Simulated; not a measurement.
# CsCl: electron bands

CsCl (space group Pm3̄m, No. 221); a = 4.123 Å. The plot shows bands computed with PBEsol (6 × 6 × 6 k-points). Dots are the computed points. Zero is the top of the valence band.

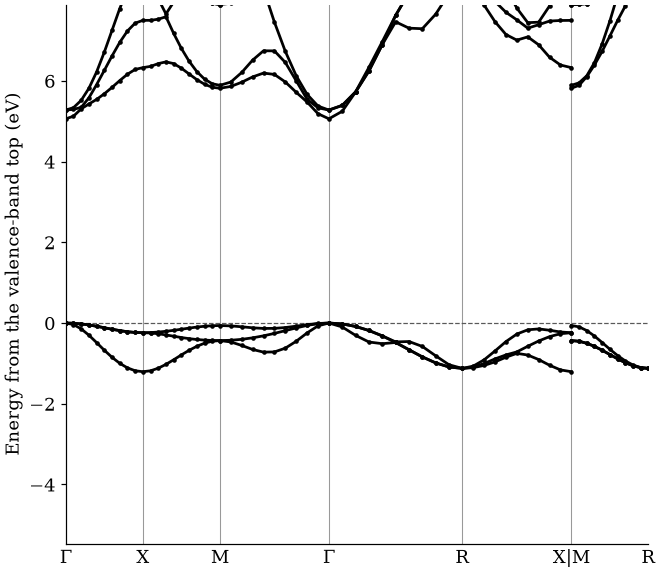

**Where on the path does the valence band peak?** At Γ.

**Where does the lowest empty state lie?** At Γ.

**Is the gap on this path direct, and how large is it?** Direct, 5.06 eV.

Gaps from PBEsol tend to fall short of measured ones, often by a third or more. The run leaves out spin–orbit coupling, which splits some of these bands by up to a few tenths of an eV.

Run time: 8.7 s on 4 threads of Intel Xeon Platinum 8375C at 2.90GHz (Ice Lake), shared host (SCF, optical response and bands, PBEsol, LAPW, CsCl, 2 atoms, k-mesh 6×6×6, cutoff 131.1 eV, dense mesh 12×12×12).
